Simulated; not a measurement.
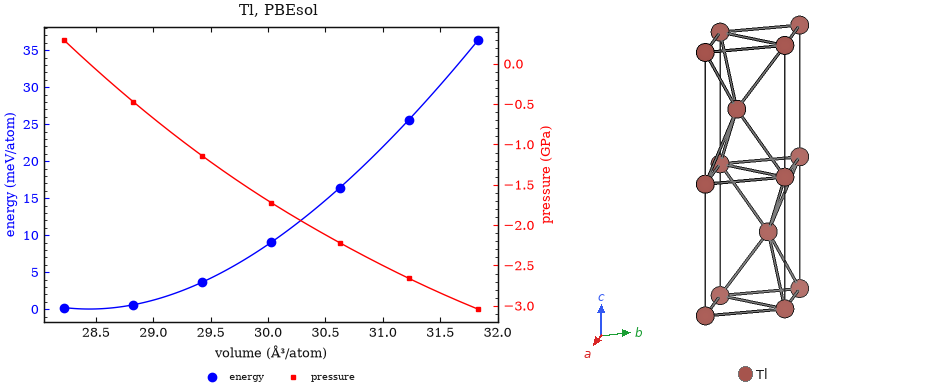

The plot gives the computed energy and pressure against volume for Tl, space group P6_3/mmc (No. 194). The conventional cell is drawn beside the plot.

Cell as given: a = 3.509 Å, b = 3.509 Å, c = 11.266 Å, α = 90.00°, β = 90.00°, γ = 120.00°; 4 atoms.

Method: all-electron LAPW DFT, no spin polarisation; energies at scaled volumes of the given cell, shape and fractions fixed, counted from the fit's minimum, third-order Birch-Murnaghan fit. Level: PBEsol.

k mesh 9×9×3; occupations Fermi–Dirac; smearing width 0.05 eV; potentials all electron LAPW, scalar relativistic; program settings basis error eV/atom 0.001.

What equilibrium volume and bulk modulus follow from the curve?

Answer. A third-order Birch–Murnaghan fit gives V0 = 28.44 Å³/atom, B0 = 36.8 GPa and B′ = 5.5.

What does the pressure do across the range?

Answer. It falls from 0.29 GPa at volume 28.22 Å³/atom to −3.04 GPa at 31.83 Å³/atom, and changes sign near 28.45 Å³/atom.

Note: spin-orbit coupling left out, heavy elements; shape and atomic fractions are frozen while scaling, which makes layered, chain and framework solids too stiff.

Time and hardware: the PBEsol equation of state behind this (4 atoms in its input) took 2.2 min of wall time on 2 threads of Arm Neoverse V1. The host was shared, so the time is rough. The program was a development build.
